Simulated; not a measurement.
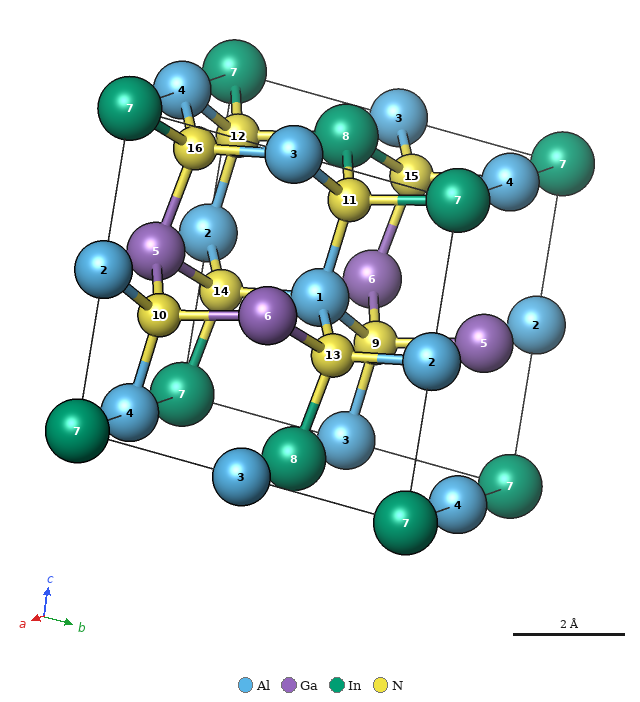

*The input geometry (ball-and-stick view of the cell of the calculation, seen slightly off an axis; atoms are numbered from 1 in the order of the input). An atom can appear more than once, as a periodic image.*

# Geometry relaxation, with input and output: Al2InGaN4 (part 1 of 3)

System: Al2InGaN4 (Amm2, 16 atoms in the cell).
Method: DFT LDA, scalar-relativistic, plane waves, PAW, no spin polarisation.

The structure derives from a Materials Project entry. It belongs to a series of runs on one base structure; here: 2 of 4 Ga sites taken by In, cell and atoms relaxed. Figures and captions count atoms from 1; the log counts them from 0 in places.

**The input**
```yaml
crystal:
  lattice:
    - [-3.1913305821, 3.1913305821, -4.5225667769]
    - [-3.1913305821, -3.1913305821, 4.5225667769]
    - [3.1913305821, 3.1913305821, 4.5225667769]
  atoms:
    - { symbol: Al, position: [0.5, 0.5, 0.5] }
    - { symbol: Al, position: [0.0, 0.0, 0.5] }
    - { symbol: Al, position: [0.0, 0.5, 0.0] }
    - { symbol: Al, position: [0.5, 0.0, 0.0] }
    - { symbol: Ga, position: [0.5, 0.0, 0.5] }
    - { symbol: Ga, position: [1.0, 0.5, 0.5] }
    - { symbol: In, position: [1.0, 0.0, 0.0] }
    - { symbol: In, position: [0.5, 0.5, 0.0] }
    - { symbol: "N", position: [0.25, 0.6125275966, 0.3625275966] }
    - { symbol: "N", position: [0.75, 0.1125275966, 0.3625275966] }
    - { symbol: "N", position: [0.75, 0.6125275966, 0.8625275966] }
    - { symbol: "N", position: [0.25, 0.1125275966, 0.8625275966] }
    - { symbol: "N", position: [0.75, 0.6374724034, 0.3874724034] }
    - { symbol: "N", position: [0.25, 0.1374724034, 0.3874724034] }
    - { symbol: "N", position: [0.25, 0.6374724034, 0.8874724034] }
    - { symbol: "N", position: [0.75, 0.1374724034, 0.8874724034] }
basis:
  ecutwfc: 420
kpoints:
  mp_grid: { grid: [6, 6, 6] }
hamiltonian:
  xc: lda
scf:
  occupations: { method: gaussian, width: 0.02 }
output:
  forces: true
  stress: true
  eigenvalues: true
  write_density: true
  write_potential: true
  elf: true
  volumetric_format: npy
relax:
  adjacent_minimum: "off"
  f_tol: 0.015
  max_steps: 60
  cell: { stress_tol: 0.15 }
```

Run on 2 threads of AMD EPYC (Zen 3), 32 GiB of memory available, shared host.

Launch command:
```bash
dft run input.yaml --threads 2 --pin off --max-ram 5120MiB --backend cpu --events-out ev --progress --plain --runs-dir out
```

**Log**
```
Engine: dft, x86_64-unknown-linux-gnu
Pseudopotentials: kind: paw
Pseudopotential: Al, paw, valence charge 3, recommended cutoff 420 eV (normal), Al.paw
Pseudopotential: Ga, paw, valence charge 13, recommended cutoff 420 eV (normal), Ga.paw
Pseudopotential: In, paw, valence charge 13, recommended cutoff 420 eV (normal), In.paw
Pseudopotential: N, paw, valence charge 5, recommended cutoff 420 eV (normal), N.paw
Functional definition: SPW92
  exchange = slater_x
  correlation = pw_c
Crystal: 16 atoms, lattice volume = 184.242 Å³
Basis set: ecut = 420 eV, 3655 PW (Γ)
Bands: 68, of which v1, the nominal top of the filled ones, is band 52 counted from 1 (51 counted from 0)
Symmetry: 8 space group operations
Space group: Amm2 (ITA 38), of the structure as read, at distance tolerance 5.7e-5 Å
k-points: 46 of 216 (time reversal used)
Non-local potential: Al, projectors of the file, l = 0: 2, l = 1: 2, l = 2: 1
Non-local potential: Ga, projectors of the file, l = 0: 2, l = 1: 2, l = 2: 3, l = 3: 1
Non-local potential: In, projectors of the file, l = 0: 2, l = 1: 2, l = 2: 2, l = 3: 2
Non-local potential: N, projectors of the file, l = 0: 2, l = 1: 2, l = 2: 1
PAW form: soft (Blöchl's): semilocal exchange-correlation on the pseudo side does not see the compensation charge
PAW frozen core: Al, regenerated for the run's functional, and the local potential with it (the file was generated under x = pbe(κ = 0.804, μ = 0.2195149727645171), c = pbe(β = 0.06672455060314922))
PAW frozen core: Ga, regenerated for the run's functional, and the local potential with it (the file was generated under x = pbe(κ = 0.804, μ = 0.2195149727645171), c = pbe(β = 0.06672455060314922))
PAW frozen core: In, regenerated for the run's functional, and the local potential with it (the file was generated under x = pbe(κ = 0.804, μ = 0.2195149727645171), c = pbe(β = 0.06672455060314922))
PAW frozen core: N, regenerated for the run's functional, and the local potential with it (the file was generated under x = pbe(κ = 0.804, μ = 0.2195149727645171), c = pbe(β = 0.06672455060314922))
PAW one-centre angular grid: Al, 110 points (default); XC on 64 Gauss nodes
PAW one-centre angular grid: Ga, 590 points (default); XC on 64 Gauss nodes
PAW one-centre angular grid: In, 590 points (default); XC on 64 Gauss nodes
PAW one-centre angular grid: N, 110 points (default); XC on 64 Gauss nodes
Initial density: superposition of atomic densities (neutral atoms: chi_scale 0, normalization atom), corrected by the library's trained network
Initial wavefunctions: pseudopotential atomic-orbital guess
Functional: x = slater, c = lda
SCF iter   1: F=—  HF=-23384.017229 eV  |F-HF|=—  |Δ(HF+E_count)|=         —  Δρ=1.26e-2  dr2=2.97e-1  ethr=1.77e-3  ⟨swp⟩=6.8  Hψ=13859  notcnv=0  defer=143
preconditioner: auto → Resta (q_TF=auto, 2.480 Å⁻¹)  ε∞=4.4  [insulator: Δε(μ)=1.771 eV  Ē_g=15.063 eV  σ=0.020 eV  W_gap=1.00  n_scr=58 (ndim 8)  ℏωp=27.9 eV  f_vac=0.000  D(μ)=0.00/eV (n_scr^D=0)  ε∞_Penn≈4.4]
SCF iter   2: F=—  HF=-23383.933999 eV  |F-HF|=—  |Δ(HF+E_count)|=   8.32e-2  Δρ=3.86e-3  dr2=1.40e-2  ethr=2.85e-4  ⟨swp⟩=2.2  Hψ=4932  notcnv=0  defer=405
SCF iter   3: F=—  HF=-23383.929480 eV  |F-HF|=—  |Δ(HF+E_count)|=   4.52e-3  Δρ=1.54e-3  dr2=2.78e-3  ethr=1.34e-5  ⟨swp⟩=2.0  Hψ=4667  notcnv=0  defer=405
SCF iter   4: F=—  HF=-23383.928452 eV  |F-HF|=—  |Δ(HF+E_count)|=   1.03e-3  Δρ=3.17e-4  dr2=1.28e-4  ethr=2.67e-6  ⟨swp⟩=2.2  Hψ=3883  notcnv=0  defer=405
SCF iter   5: F=—  HF=-23383.928417 eV  |F-HF|=—  |Δ(HF+E_count)|=   3.56e-5  Δρ=1.10e-4  dr2=2.06e-5  ethr=1.23e-7  ⟨swp⟩=2.0  Hψ=5087  notcnv=0  defer=405
SCF iter   6: F=—  HF=-23383.928490 eV  |F-HF|=—  |Δ(HF+E_count)|=   7.27e-5  Δρ=3.87e-5  dr2=2.59e-6  ethr=1.98e-8  ⟨swp⟩=2.0  Hψ=5034  notcnv=0  defer=405
SCF iter   7: F=—  HF=-23383.928489 eV  |F-HF|=—  |Δ(HF+E_count)|=   3.29e-7  Δρ=1.37e-5  dr2=2.94e-7  ethr=2.49e-9  ⟨swp⟩=2.1  Hψ=4745  notcnv=0  defer=405
SCF iter   8: F=-23383.928489 eV  HF=-23383.928489 eV  |F-HF|=1.99e-8  |Δ(HF+E_count)|=   1.05e-7  Δρ=3.89e-6  dr2=3.40e-8  ethr=9.62e-11  ⟨swp⟩=17.6  Hψ=24027  notcnv=0
SCF 1 converged in 8 iterations: F = -23383.928489 eV  dr2 = 3.40e-8
  greatest PAW one-centre occupation: 0.995 electrons in one spin orbital (limit 2), on the Ga atom at site 5 (counted from 0), in its partial waves of l = 2
relax step   1: F+E_penalty+E_count = -23383.92848914 eV  Δ(F+E_penalty+E_count) = +0.000e0 eV  max|allowed force component| = 2.086e0 eV/Å  Δτ_max = 0.0000 Å  P = +2.290 GPa  Ω = 184.242 Å³  (8 SCF iters, dr2 threshold 1.00e-7 eV, accepted)
Crystal: 16 atoms, lattice volume = 185.824 Å³
Basis set: ecut = 420 eV, 3695 PW (Γ)
Initial density: handed on by an earlier stage of this run
Initial wavefunctions: those handed on with the density
iter 1 solved again at ethr=8.58e-5 eV; its pass at ethr=3.10e-3 eV (dr2=8.93e-2 eV) is discarded
SCF iter   1: F=—  HF=-23384.497366 eV  |F-HF|=—  |Δ(HF+E_count)|=         —  Δρ=6.63e-3  dr2=9.02e-2  ethr=8.58e-5  ⟨swp⟩=4.2  Hψ=14750  notcnv=0  defer=1
preconditioner: auto → Resta (q_TF=auto, 2.477 Å⁻¹)  ε∞=4.4  [insulator: Δε(μ)=1.748 eV  Ē_g=15.024 eV  σ=0.020 eV  W_gap=1.00  n_scr=58 (ndim 8)  ℏωp=27.8 eV  f_vac=0.000  D(μ)=0.00/eV (n_scr^D=0)  ε∞_Penn≈4.4]
SCF iter   2: F=—  HF=-23384.472883 eV  |F-HF|=—  |Δ(HF+E_count)|=   2.45e-2  Δρ=2.79e-3  dr2=1.66e-2  ethr=8.58e-5  ⟨swp⟩=2.7  Hψ=4826  notcnv=0  defer=7
SCF iter   3: F=—  HF=-23384.467992 eV  |F-HF|=—  |Δ(HF+E_count)|=   4.89e-3  Δρ=8.40e-4  dr2=1.18e-3  ethr=1.59e-5  ⟨swp⟩=3.0  Hψ=5003  notcnv=0  defer=7
SCF iter   4: F=—  HF=-23384.467746 eV  |F-HF|=—  |Δ(HF+E_count)|=   2.46e-4  Δρ=2.46e-4  dr2=1.41e-4  ethr=1.13e-6  ⟨swp⟩=2.1  Hψ=5362  notcnv=0  defer=7
SCF iter   5: F=—  HF=-23384.467715 eV  |F-HF|=—  |Δ(HF+E_count)|=   3.13e-5  Δρ=1.11e-4  dr2=1.94e-5  ethr=1.35e-7  ⟨swp⟩=2.0  Hψ=5332  notcnv=0  defer=7
SCF iter   6: F=—  HF=-23384.467702 eV  |F-HF|=—  |Δ(HF+E_count)|=   1.25e-5  Δρ=3.32e-5  dr2=2.24e-6  ethr=1.87e-8  ⟨swp⟩=2.0  Hψ=5321  notcnv=0  defer=7
SCF iter   7: F=-23384.467701 eV  HF=-23384.467702 eV  |F-HF|=4.48e-7  |Δ(HF+E_count)|=   5.83e-7  Δρ=1.46e-5  dr2=5.15e-7  ethr=1.54e-9  ⟨swp⟩=12.3  Hψ=23656  notcnv=0
SCF 2 converged in 7 iterations: F = -23384.467701 eV  dr2 = 5.15e-7
  Residual-converged pass: ⟨swp⟩=1.0  Hψ=3312  notcnv=0  max |occ|·‖R‖ = 7.0e-9 eV (tolerance 1.0e-8 eV)  dr2=5.15e-7  dr2_onsite=7.79e-8  max |Δocc| = 0.0e0
  greatest PAW one-centre occupation: 0.996 electrons in one spin orbital (limit 2), on the Ga atom at site 5 (counted from 0), in its partial waves of l = 2
relax step   2: F+E_penalty+E_count = -23384.46770117 eV  Δ(F+E_penalty+E_count) = -5.392e-1 eV  max|allowed force component| = 6.171e-1 eV/Å  Δτ_max = 0.0699 Å  P = -0.854 GPa  Ω = 185.824 Å³  energy of the carried Pulay correction = -5.916e-3 eV  (7 SCF iters, dr2 threshold 1.60e-6 eV, accepted)
Crystal: 16 atoms, lattice volume = 184.643 Å³
Basis set: ecut = 420 eV, 3675 PW (Γ)
iter 1 solved again at ethr=3.31e-5 eV; its pass at ethr=3.10e-3 eV (dr2=3.44e-2 eV) is discarded
SCF iter   1: F=—  HF=-23384.555215 eV  |F-HF|=—  |Δ(HF+E_count)|=         —  Δρ=4.00e-3  dr2=3.49e-2  ethr=3.31e-5  ⟨swp⟩=4.5  Hψ=13848  notcnv=0  defer=1
preconditioner: auto → Resta (q_TF=auto, 2.479 Å⁻¹)  ε∞=4.4  [insulator: Δε(μ)=1.845 eV  Ē_g=15.082 eV  σ=0.020 eV  W_gap=1.00  n_scr=58 (ndim 8)  ℏωp=27.9 eV  f_vac=0.000  D(μ)=0.00/eV (n_scr^D=0)  ε∞_Penn≈4.4]
SCF iter   2: F=—  HF=-23384.546161 eV  |F-HF|=—  |Δ(HF+E_count)|=   9.05e-3  Δρ=1.68e-3  dr2=5.02e-3  ethr=3.31e-5  ⟨swp⟩=2.9  Hψ=4809  notcnv=0
SCF iter   3: F=—  HF=-23384.544728 eV  |F-HF|=—  |Δ(HF+E_count)|=   1.43e-3  Δρ=5.94e-4  dr2=5.90e-4  ethr=4.83e-6  ⟨swp⟩=2.1  Hψ=5881  notcnv=0
SCF iter   4: F=—  HF=-23384.544673 eV  |F-HF|=—  |Δ(HF+E_count)|=   5.57e-5  Δρ=1.55e-4  dr2=5.65e-5  ethr=5.67e-7  ⟨swp⟩=2.0  Hψ=5364  notcnv=0
SCF iter   5: F=—  HF=-23384.544663 eV  |F-HF|=—  |Δ(HF+E_count)|=   9.35e-6  Δρ=7.53e-5  dr2=1.20e-5  ethr=5.43e-8  ⟨swp⟩=2.0  Hψ=5259  notcnv=0
SCF iter   6: F=-23384.544660 eV  HF=-23384.544660 eV  |F-HF|=2.47e-7  |Δ(HF+E_count)|=   3.54e-6  Δρ=1.79e-5  dr2=5.74e-7  ethr=1.54e-9  ⟨swp⟩=11.1  Hψ=25880  notcnv=0
SCF 3 converged in 6 iterations: F = -23384.544660 eV  dr2 = 5.74e-7
relax step   3: F+E_penalty+E_count = -23384.54465951 eV  Δ(F+E_penalty+E_count) = -7.696e-2 eV  max|allowed force component| = 1.299e-1 eV/Å  Δτ_max = 0.0264 Å  P = +0.253 GPa  Ω = 184.643 Å³  energy of the carried Pulay correction = -1.503e-3 eV  (6 SCF iters, dr2 threshold 1.60e-6 eV, accepted)
Crystal: 16 atoms, lattice volume = 184.945 Å³
Basis set: ecut = 420 eV, 3679 PW (Γ)
iter 1 solved again at ethr=5.34e-7 eV; its pass at ethr=3.10e-3 eV (dr2=5.56e-4 eV) is discarded
SCF iter   1: F=—  HF=-23384.546404 eV  |F-HF|=—  |Δ(HF+E_count)|=         —  Δρ=5.47e-4  dr2=5.96e-4  ethr=5.34e-7  ⟨swp⟩=3.9  Hψ=12326  notcnv=0
preconditioner: auto → Resta (q_TF=auto, 2.479 Å⁻¹)  ε∞=4.4  [insulator: Δε(μ)=1.836 eV  Ē_g=15.063 eV  σ=0.020 eV  W_gap=1.00  n_scr=58 (ndim 8)  ℏωp=27.8 eV  f_vac=0.000  D(μ)=0.00/eV (n_scr^D=0)  ε∞_Penn≈4.4]
SCF iter   2: F=—  HF=-23384.546242 eV  |F-HF|=—  |Δ(HF+E_count)|=   1.62e-4  Δρ=2.24e-4  dr2=1.02e-4  ethr=5.34e-7  ⟨swp⟩=2.0  Hψ=4199  notcnv=0
SCF iter   3: F=—  HF=-23384.546211 eV  |F-HF|=—  |Δ(HF+E_count)|=   3.12e-5  Δρ=1.02e-4  dr2=2.19e-5  ethr=9.78e-8  ⟨swp⟩=2.2  Hψ=4019  notcnv=0
SCF iter   4: F=—  HF=-23384.546204 eV  |F-HF|=—  |Δ(HF+E_count)|=   6.89e-6  Δρ=2.41e-5  dr2=1.68e-6  ethr=2.11e-8  ⟨swp⟩=2.0  Hψ=4350  notcnv=0
SCF iter   5: F=-23384.546203 eV  HF=-23384.546203 eV  |F-HF|=2.90e-7  |Δ(HF+E_count)|=   4.41e-7  Δρ=1.15e-5  dr2=2.84e-7  ethr=1.01e-9  ⟨swp⟩=12.3  Hψ=23815  notcnv=0
SCF 4 converged in 5 iterations: F = -23384.546203 eV  dr2 = 2.84e-7
  Residual-converged pass: ⟨swp⟩=1.1  Hψ=3315  notcnv=0  max |occ|·‖R‖ = 7.0e-9 eV (tolerance 1.0e-8 eV)  dr2=2.84e-7  dr2_onsite=1.33e-7  max |Δocc| = 0.0e0
relax step   4: F+E_penalty+E_count = -23384.54620291 eV  Δ(F+E_penalty+E_count) = -1.543e-3 eV  max|allowed force component| = 4.815e-2 eV/Å  Δτ_max = 0.0034 Å  P = -0.030 GPa  Ω = 184.945 Å³  energy of the carried Pulay correction = -2.637e-3 eV  (5 SCF iters, dr2 threshold 1.06e-6 eV, accepted)
Crystal: 16 atoms, lattice volume = 184.921 Å³
iter 1 solved again at ethr=2.39e-7 eV; its pass at ethr=3.10e-3 eV (dr2=2.48e-4 eV) is discarded
SCF iter   1: F=—  HF=-23384.546619 eV  |F-HF|=—  |Δ(HF+E_count)|=         —  Δρ=3.65e-4  dr2=2.68e-4  ethr=2.39e-7  ⟨swp⟩=3.7  Hψ=10570  notcnv=0
preconditioner: auto → Resta (q_TF=auto, 2.479 Å⁻¹)  ε∞=4.4  [insulator: Δε(μ)=1.838 eV  Ē_g=15.066 eV  σ=0.020 eV  W_gap=1.00  n_scr=58 (ndim 8)  ℏωp=27.8 eV  f_vac=0.000  D(μ)=0.00/eV (n_scr^D=0)  ε∞_Penn≈4.4]
SCF iter   2: F=—  HF=-23384.546540 eV  |F-HF|=—  |Δ(HF+E_count)|=   7.90e-5  Δρ=1.89e-4  dr2=7.19e-5  ethr=2.39e-7  ⟨swp⟩=2.3  Hψ=4091  notcnv=0
SCF iter   3: F=—  HF=-23384.546599 eV  |F-HF|=—  |Δ(HF+E_count)|=   5.89e-5  Δρ=5.73e-5  dr2=5.51e-6  ethr=6.91e-8  ⟨swp⟩=2.0  Hψ=4724  notcnv=0
SCF iter   4: F=—  HF=-23384.546597 eV  |F-HF|=—  |Δ(HF+E_count)|=   1.65e-6  Δρ=1.69e-5  dr2=4.02e-7  ethr=5.30e-9  ⟨swp⟩=2.0  Hψ=5431  notcnv=0
SCF iter   5: F=-23384.546597 eV  HF=-23384.546597 eV  |F-HF|=5.56e-8  |Δ(HF+E_count)|=   7.60e-8  Δρ=6.35e-6  dr2=6.88e-8  ethr=1.39e-10  ⟨swp⟩=12.0  Hψ=22093  notcnv=0
SCF 5 converged in 5 iterations: F = -23384.546597 eV  dr2 = 6.88e-8
relax step   5: F+E_penalty+E_count = -23384.54659732 eV  Δ(F+E_penalty+E_count) = -3.944e-4 eV  max|allowed force component| = 3.394e-2 eV/Å  Δτ_max = 0.0048 Å  P = +0.001 GPa  Ω = 184.921 Å³  energy of the carried Pulay correction = -2.546e-3 eV  (5 SCF iters, dr2 threshold 1.45e-7 eV, accepted)
Crystal: 16 atoms, lattice volume = 184.920 Å³
iter 1 solved again at ethr=7.02e-8 eV; its pass at ethr=3.10e-3 eV (dr2=7.30e-5 eV) is discarded
```

The LDA cell relaxation behind this (16 atoms in its input) took 3.2 min (wall time) on 2 threads of AMD EPYC 7R43 (Zen 3). The machine was shared, so the time is rough. The program was a development build.
